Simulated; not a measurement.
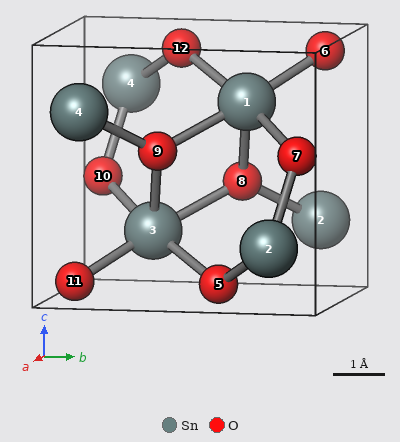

Fig. 1: The structure (ball-and-stick view of the cell of the calculation, seen slightly off an axis; atoms are numbered from 1 in the order of the input). An atom can appear more than once, as a periodic image. Near neighbours in the periodic cell (some may lie outside the picture): Sn has 6 O at 2.04 to 2.11 Å; O has 3 Sn at 2.04 to 2.11 Å.

Band-structure calculation, with input and output: SnO₂

System: SnO₂ (Pbcn, 12 atoms in the cell).
Method: DFT, r2SCAN, plane waves, PAW, no spin polarisation.

The structure derives from a Materials Project entry. The geometry comes from this level: r2SCAN. Figures and captions count atoms from 1; the log counts them from 0 in places.

Input file
```yaml
crystal:
  lattice:
    - [4.7313769766, 0.0, 0.0]
    - [0.0, 5.7440076619, 0.0]
    - [0.0, 0.0, 5.2382688302]
  atoms:
    - { symbol: Sn, position: [0.5, 0.6650888278, 0.75] }
    - { symbol: Sn, position: [0.0, 0.8349111722, 0.25] }
    - { symbol: Sn, position: [0.5, 0.3349111722, 0.25] }
    - { symbol: Sn, position: [0.0, 0.1650888278, 0.75] }
    - { symbol: O, position: [0.7298069861, 0.6076756886, 0.0788667086] }
    - { symbol: O, position: [0.2298069861, 0.8923243114, 0.9211332914] }
    - { symbol: O, position: [0.7701930139, 0.8923243114, 0.5788667086] }
    - { symbol: O, position: [0.2701930139, 0.6076756886, 0.4211332914] }
    - { symbol: O, position: [0.7298069861, 0.3923243114, 0.5788667086] }
    - { symbol: O, position: [0.2298069861, 0.1076756886, 0.4211332914] }
    - { symbol: O, position: [0.7701930139, 0.1076756886, 0.0788667086] }
    - { symbol: O, position: [0.2701930139, 0.3923243114, 0.9211332914] }
kpoints:
  mp_grid: { grid: [6, 4, 6] }
  band_path:
    path:
      - [0.0, 0.0, 0.0]
      - [0.5, 0.0, 0.0]
      - [0.5, 0.5, 0.0]
      - [0.0, 0.5, 0.0]
      - [0.0, 0.0, 0.5]
      - [0.5, 0.0, 0.5]
      - [0.5, 0.5, 0.5]
      - [0.0, 0.5, 0.5]
      - [0.380208, 0.0, 0.0]
    npoints: 1
hamiltonian:
  xc: r2scan
scf:
  occupations: { method: fixed }
  n_extra_bands: 7
output:
  forces: true
  stress: true
  eigenvalues: true
  write_density: true
  write_potential: true
  elf: true
  volumetric_format: npy
```

Output
```
scf.n_extra_bands = 7 over 52 filled bands (N_el = 104.0): the run solves 59 bands
Engine: dft, x86_64-unknown-linux-gnu
Pseudopotentials: kind: paw
Pseudopotential: Sn, paw, valence charge 14, recommended cutoff 500 eV (meta_gga), Sn.paw
Pseudopotential: O, paw, valence charge 6, recommended cutoff 500 eV (meta_gga), O.paw
Functional definition: r2SCAN
  parameter k0 = 0.174
  parameter k1 = 0.065
  parameter a1 = 4.9479
  exchange = r2scan_x(k0 = k0, k1 = k1, a1 = a1)
  correlation = r2scan_c
Crystal: 12 atoms, lattice volume = 142.361 Å³
Basis set: ecut = 500 eV, 3655 PW (Γ), exchange–correlation on 144×180×160 points (64 copies of the dense FFT grid, shifted against one another)
Bands: 59, of which v1, the nominal top of the filled ones, is band 52 counted from 1 (51 counted from 0)
Symmetry: 8 space group operations
Space group: Pbcn (ITA 60), of the structure as read, at distance tolerance 5.2e-5 Å
k-points: 48 of 144
Non-local potential: Sn, projectors of the file, l = 0: 2, l = 1: 2, l = 2: 2, l = 3: 2
Non-local potential: O, projectors of the file, l = 0: 2, l = 1: 2, l = 2: 1
PAW form: soft (Blöchl's): semilocal exchange-correlation on the pseudo side does not see the compensation charge
PAW frozen core: Sn, regenerated for the run's functional (the file was generated under x = pbe(κ = 0.804, μ = 0.2195149727645171), c = pbe(β = 0.06672455060314922))
PAW frozen core: O, regenerated for the run's functional (the file was generated under x = pbe(κ = 0.804, μ = 0.2195149727645171), c = pbe(β = 0.06672455060314922))
PAW one-centre angular grid: Sn, 590 points (default); XC on 249 of its mesh's 2787 points in the sphere
PAW one-centre angular grid: O, 302 points (default); XC on 160 Gauss nodes
Initial density: superposition of atomic densities (neutral atoms: chi_scale 0, normalization atom), corrected by the library's trained network
Initial wavefunctions: pseudopotential atomic-orbital guess
Functional: x = r2scan, c = r2scan; τ floored in thin density (d = 2e-4 eV/Å³)
SCF iter   1: F=—  HF=-28704.444527 eV  |F-HF|=—  |Δ(HF+E_count)|=         —  Δρ=1.05e-2  dr2=1.12e-1  dr2_τ=5.37e-1  ethr=1.77e-3  ⟨swp⟩=4.1  Hψ=10459  notcnv=0  defer=227
preconditioner: auto → Resta (q_TF=auto, 2.589 Å⁻¹)  ε∞=3.7  [insulator: Δε(μ)=2.126 eV  Ē_g=19.192 eV  n_scr=38 (ndim 8)  ℏωp=31.7 eV  f_vac=0.028  ε∞_Penn≈3.7]
SCF iter   2: F=—  HF=-28704.655889 eV  |F-HF|=—  |Δ(HF+E_count)|=   2.11e-1  Δρ=6.32e-3  dr2=3.35e-2  dr2_τ=1.82e-3  ethr=1.08e-4  ⟨swp⟩=2.1  Hψ=5004  notcnv=0  defer=232
SCF iter   3: F=—  HF=-28704.653475 eV  |F-HF|=—  |Δ(HF+E_count)|=   2.41e-3  Δρ=6.58e-4  dr2=4.30e-4  dr2_τ=1.26e-4  ethr=3.22e-5  ⟨swp⟩=3.0  Hψ=4170  notcnv=0  defer=232
SCF iter   4: F=—  HF=-28704.653945 eV  |F-HF|=—  |Δ(HF+E_count)|=   4.70e-4  Δρ=1.76e-4  dr2=4.67e-5  dr2_τ=2.64e-6  ethr=4.14e-7  ⟨swp⟩=2.6  Hψ=4795  notcnv=0  defer=232
SCF iter   5: F=—  HF=-28704.653866 eV  |F-HF|=—  |Δ(HF+E_count)|=   7.88e-5  Δρ=6.11e-5  dr2=5.51e-6  dr2_τ=4.52e-7  ethr=4.49e-8  ⟨swp⟩=2.0  Hψ=4800  notcnv=0  defer=194
SCF iter   6: F=—  HF=-28704.653865 eV  |F-HF|=—  |Δ(HF+E_count)|=   1.06e-6  Δρ=2.01e-5  dr2=4.44e-7  dr2_τ=4.85e-8  ethr=5.30e-9  ⟨swp⟩=2.0  Hψ=5151  notcnv=0  defer=190
SCF iter   7: F=-28704.653865 eV  HF=-28704.653865 eV  |F-HF|=1.48e-8  |Δ(HF+E_count)|=   5.94e-8  Δρ=4.64e-6  dr2=3.56e-8  dr2_τ=2.38e-9  ethr=9.62e-11  ⟨swp⟩=17.5  Hψ=24822  notcnv=0
SCF 1 converged in 7 iterations: F = -28704.653865 eV  dr2 = 3.56e-8
  greatest PAW one-centre occupation: 0.996 electrons in one spin orbital (limit 2), on the Sn atom at site 3 (counted from 0), in its partial waves of l = 2
```

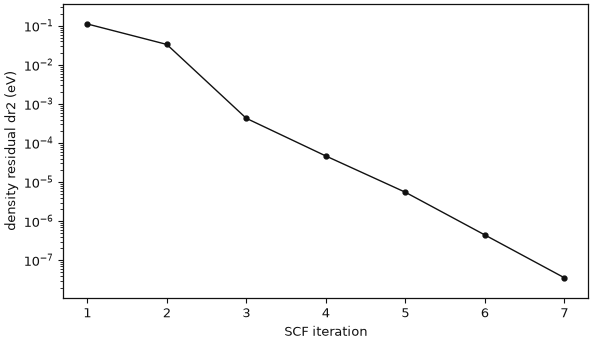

Fig. 2: Convergence of the self-consistent field: density residual dr2 against the SCF iteration. The residual falls at every step.

```
NSCF: frozen V_eff on 9 k-points
SCF converged after 7 iterations
Free energy (F): -28704.653865 eV
Harris-Foulkes:  -28704.653865 eV  (|F-HF|=1.48e-8)
Internal energy: -28704.653865 eV  (E = F + TS)
E sigma→0 (E₀):  -28704.653865 eV
Fermi energy:    8.852146 eV
--- Per-component energies (eV) ---
  E_band       = -296.673392
  E_kinetic    = 2171.758974
  E_local      = -5585.119399  (includes V_loc(G=0)·N_el)
  E_nonlocal   = 262.975726
  E_hartree    = 2927.624129
  E_xc         = -2071.936825
  E_vxc        = -1245.611086  (∫ρ·V_xc dr)
  E_paw        = -17972.192607  (= ΣΔE_a)
  E_vpaw       = -1834.397357  (= ΣTr[D̂ρ^β])
  E_aug_tail   = 0.008109  (compensation charges beyond the density's cutoff)
  E_vtau       = 78.457192  (kinetic-family band-sum trace: ∫τ·v_τ [+ j·A + Jᵃ·Aᵃ] dr)
  E_ewald      = -8440.457723
  E_core_change = 2.685752  (= ΣΔE_core)
  E_smearing   = -0.000000  (= −TS)
  E_closure    = -0.000000  (closes the sum)
  Σ components = -28704.653865   (vs F -28704.653865, Δ=0.00e0)
--- Forces (eV/Å), atoms counted from 1 ---
  atom   1  Sn    -0.00000000     0.00094077     0.00000000
  atom   2  Sn     0.00000000    -0.00094077     0.00000000
  atom   3  Sn     0.00000000    -0.00094077     0.00000000
  atom   4  Sn     0.00000000     0.00094077     0.00000000
  atom   5  O      0.00080366    -0.00088526     0.00132901
  atom   6  O      0.00080366     0.00088526    -0.00132901
  atom   7  O     -0.00080366     0.00088526     0.00132901
  atom   8  O     -0.00080366    -0.00088526    -0.00132901
  atom   9  O      0.00080366     0.00088526     0.00132901
  atom  10  O      0.00080366    -0.00088526    -0.00132901
  atom  11  O     -0.00080366    -0.00088526     0.00132901
  atom  12  O     -0.00080366     0.00088526    -0.00132901
  max |Σ_I F_I| component: 1.30e-18 eV/Å
--- Stress (GPa, compression-positive) ---
        0.026508       0.000000       0.000000
        0.000000       0.016704       0.000000
        0.000000       0.000000       0.022960
  P = ⅓ Tr σ = 0.0221 GPa (0.221 kbar)
--- Band table (eV; the first three rows and the last of 48) ---
  k-point 0: bands = ["-12.4780", "-12.3119", "-12.2245", "-11.8959", "-11.7388", "-11.4989", "-11.4056", "-11.3854", "-11.3398", "-11.2963", "-11.2908", "-11.2766", "-11.2540", "-11.2415", "-11.2016", "-11.1952", "-11.1835", "-11.1813", "-11.1692", "-11.1495", "-10.6757", "-9.0920", "-8.8632", "-8.6250", "-8.4301", "-7.2172", "-7.1689", "-6.9413", "1.1715", "2.1993", "2.3908", "3.7880", "4.1830", "4.5123", "4.7722", "5.9867", "5.9887", "6.0298", "6.0973", "6.7037", "6.8404", "6.8859", "7.4745", "7.5384", "7.7728", "7.9687", "8.2832", "8.2832", "8.2926", "8.7148", "8.7343", "8.8426", "10.9282", "15.8493", "15.9661", "16.5308", "16.7757", "17.6908", "18.4416"]
  k-point 1: bands = ["-12.4265", "-12.3639", "-12.3161", "-11.7628", "-11.6502", "-11.5003", "-11.4919", "-11.3900", "-11.3412", "-11.2994", "-11.2962", "-11.2958", "-11.2663", "-11.2425", "-11.2244", "-11.1880", "-11.1705", "-11.1688", "-11.1676", "-11.1547", "-10.5969", "-9.2328", "-8.6942", "-8.6893", "-8.5383", "-7.1448", "-7.1172", "-7.0377", "1.2255", "2.2210", "2.4274", "3.9502", "4.3995", "4.5781", "4.6850", "5.3570", "5.6807", "5.8932", "6.4166", "6.6653", "6.7009", "7.4362", "7.4407", "7.5859", "7.7435", "7.8964", "8.1495", "8.2576", "8.2986", "8.7130", "8.7362", "8.7651", "11.5596", "15.7651", "15.8424", "16.5898", "16.9354", "17.7070", "18.0014"]
  k-point 2: bands = ["-12.4419", "-12.4259", "-12.2762", "-11.7570", "-11.5504", "-11.4824", "-11.4716", "-11.4106", "-11.3455", "-11.3169", "-11.3087", "-11.3047", "-11.2544", "-11.2452", "-11.2436", "-11.1984", "-11.1710", "-11.1672", "-11.1633", "-11.1576", "-10.3614", "-9.5826", "-8.8204", "-8.7406", "-8.2683", "-7.3266", "-7.0261", "-7.0219", "1.3799", "1.9077", "3.0871", "4.1666", "4.4855", "4.7289", "4.9104", "5.0060", "5.1967", "5.3652", "5.7457", "6.8418", "6.9135", "7.0520", "7.6915", "7.8266", "7.8287", "7.9927", "8.1881", "8.1966", "8.4040", "8.7071", "8.7072", "8.7278", "12.7874", "15.1026", "15.8285", "16.1908", "17.4960", "17.9360", "17.9407"]
  k-point 47: bands = ["-12.2619", "-12.2619", "-12.2619", "-12.2619", "-11.5788", "-11.5788", "-11.5788", "-11.5788", "-11.3231", "-11.3231", "-11.3231", "-11.3231", "-11.2025", "-11.2025", "-11.2025", "-11.2025", "-11.1682", "-11.1682", "-11.1682", "-11.1682", "-8.9778", "-8.9778", "-8.9778", "-8.9778", "-7.8294", "-7.8294", "-7.8294", "-7.8294", "2.8065", "2.8065", "2.8065", "2.8065", "4.9912", "4.9912", "4.9912", "4.9912", "5.6576", "5.6576", "5.6576", "5.6576", "7.3304", "7.3304", "7.3304", "7.3304", "7.8554", "7.8554", "7.8554", "7.8554", "8.4831", "8.4831", "8.4831", "8.4831", "15.0921", "15.0921", "15.0921", "15.0921", "18.3797", "18.3797", "18.3797"]
```

File v_z.tsv
```
# z_ang	v_es[eV]	v_tot[eV]
# format = dft-planar-average/11
# xc	r2scan
# density_cutoff_ev	2000
# datasets	Sn=:simpson_from_first_knot:soft:shift=0	O=:simpson_from_first_knot:soft:shift=0
# lattice	4.731376977	0.000000000	0.000000000
# lattice	0.000000000	5.744007662	0.000000000
# lattice	0.000000000	0.000000000	5.238268830
# sites	12
# site	50	2.365688488	3.820275323	3.928701623
# site	50	0.000000000	4.795736170	1.309567208
# site	50	2.365688488	1.923732339	1.309567208
# site	50	0.000000000	0.948271492	3.928701623
# site	8	3.452991971	3.490493811	0.413125021
# site	8	1.087303483	5.125517682	4.825143809
# site	8	3.644073494	5.125517682	3.032259436
# site	8	1.278385005	3.490493811	2.206009394
# site	8	3.452991971	2.253513851	3.032259436
# site	8	1.087303483	0.618489980	2.206009394
# site	8	3.644073494	0.618489980	0.413125021
# site	8	1.278385005	2.253513851	4.825143809
0.000000	8.133427e0	-3.895247e0
0.130957	8.083096e0	-3.873739e0
0.261913	7.696763e0	-4.088287e0
0.392870	6.722695e0	-4.847480e0
0.523827	5.832673e0	-5.661818e0
0.654784	5.648291e0	-6.027508e0
0.785740	6.279561e0	-5.673695e0
0.916697	7.622481e0	-4.625854e0
1.047654	9.247017e0	-3.265725e0
1.178610	1.033130e1	-2.353677e0
1.309567	1.061064e1	-2.141839e0
1.440524	1.033130e1	-2.353677e0
1.571481	9.247017e0	-3.265725e0
1.702437	7.622481e0	-4.625854e0
1.833394	6.279561e0	-5.673695e0
1.964351	5.648291e0	-6.027508e0
2.095308	5.832673e0	-5.661818e0
2.226264	6.722695e0	-4.847480e0
2.357221	7.696763e0	-4.088287e0
2.488178	8.083096e0	-3.873739e0
2.619134	8.133427e0	-3.895247e0
2.750091	8.083096e0	-3.873739e0
2.881048	7.696763e0	-4.088287e0
3.012005	6.722695e0	-4.847480e0
3.142961	5.832673e0	-5.661818e0
3.273918	5.648291e0	-6.027508e0
3.404875	6.279561e0	-5.673695e0
3.535831	7.622481e0	-4.625854e0
3.666788	9.247017e0	-3.265725e0
3.797745	1.033130e1	-2.353677e0
3.928702	1.061064e1	-2.141839e0
4.059658	1.033130e1	-2.353677e0
4.190615	9.247017e0	-3.265725e0
4.321572	7.622481e0	-4.625854e0
4.452529	6.279561e0	-5.673695e0
4.583485	5.648291e0	-6.027508e0
4.714442	5.832673e0	-5.661818e0
4.845399	6.722695e0	-4.847480e0
4.976355	7.696763e0	-4.088287e0
5.107312	8.083096e0	-3.873739e0
```

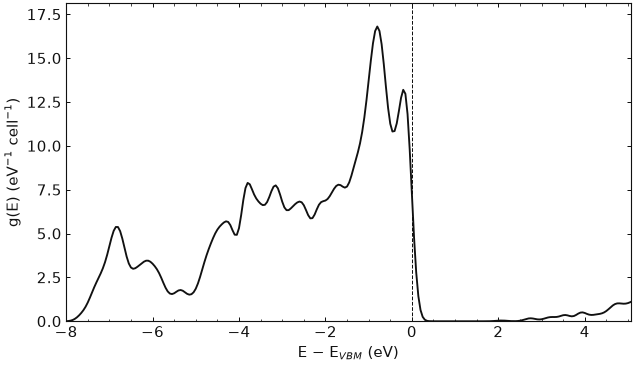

Fig. 3: Density of states (the curve is built from the levels of the k mesh with Gaussians 0.3 eV wide, which also blur the band edges), with energies from the valence-band top. There is a gap of 2.08 eV on the k-point mesh. Small ripples come from the finite k-point mesh.

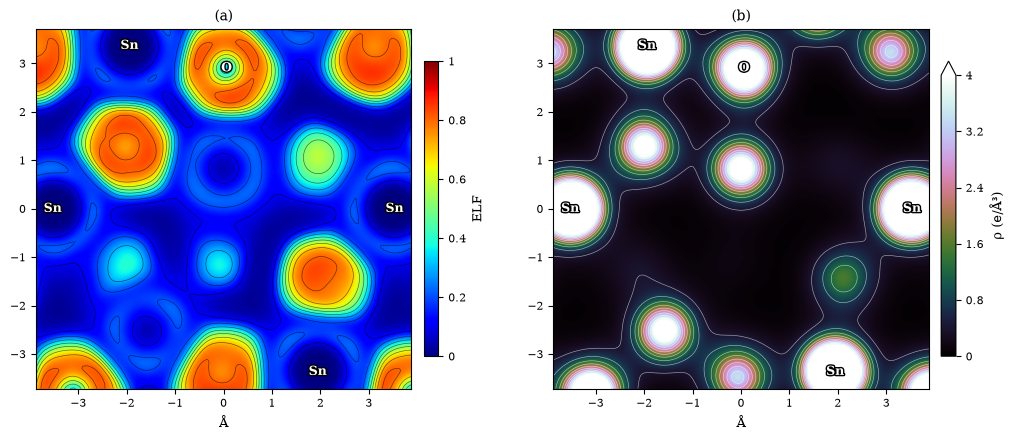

Fig. 4: (a) electron localisation function; (b) valence pseudo-density on the (111) plane of the conventional cell. The section cuts through Sn and O sites. Sn–O (2.06 Å): ρ is about 0.65 e/Å³ halfway; the ELF is about 0.25 at the midpoint. Away from the nuclei the density in this plane falls to 0.04 e/Å³ at its lowest. Core electrons are frozen (PAW), so the fields are smoothed inside the atomic spheres.

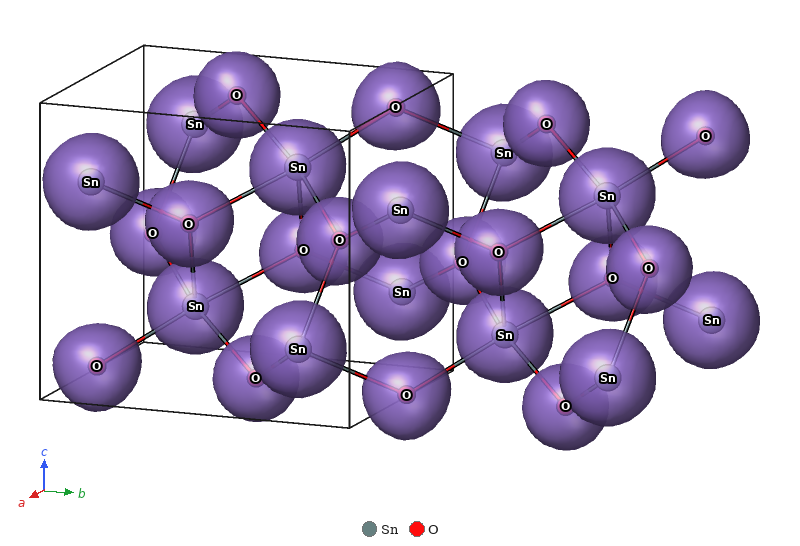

Fig. 5: Isosurface of the valence pseudo-density at 1 e/Å³ (purple), seen slightly off an axis. Sticks mark near contacts. The outline is the cell set on symmetry axes. At this value the density breaks into separate islands; it holds about 70 % of the electrons treated as valence (semicore included). It is pinched off along the Sn–O (2.04 Å) and Sn–O (2.11 Å) contacts. On the grid the lowest density along these lines, outside the cores, is 0.69 e/Å³ (Sn–O, 2.04 Å) and 0.59 e/Å³ (Sn–O, 2.11 Å).

Results in brief

| quantity | value |
| --- | --- |
| outcome | converged |
| space group (tolerance 0.01 Å) | Pbcn (60) |
| electrons treated | 104 |
| free energy | −28704.6539 eV |
| Fermi energy | 8.852 eV |
| gap on the k-point mesh | 2.08 eV |
| pressure | 0.02 GPa |
| largest force (length of the vector) | 0.002 eV/Å |
| hardware | 1 × NVIDIA H100 80GB HBM3, 2 threads of AMD EPYC (Zen 3), 144 GiB of memory available, shared host |
| wall time | 3.4 s (CPU time 5 s) |
| peak memory | 1.8 GiB |
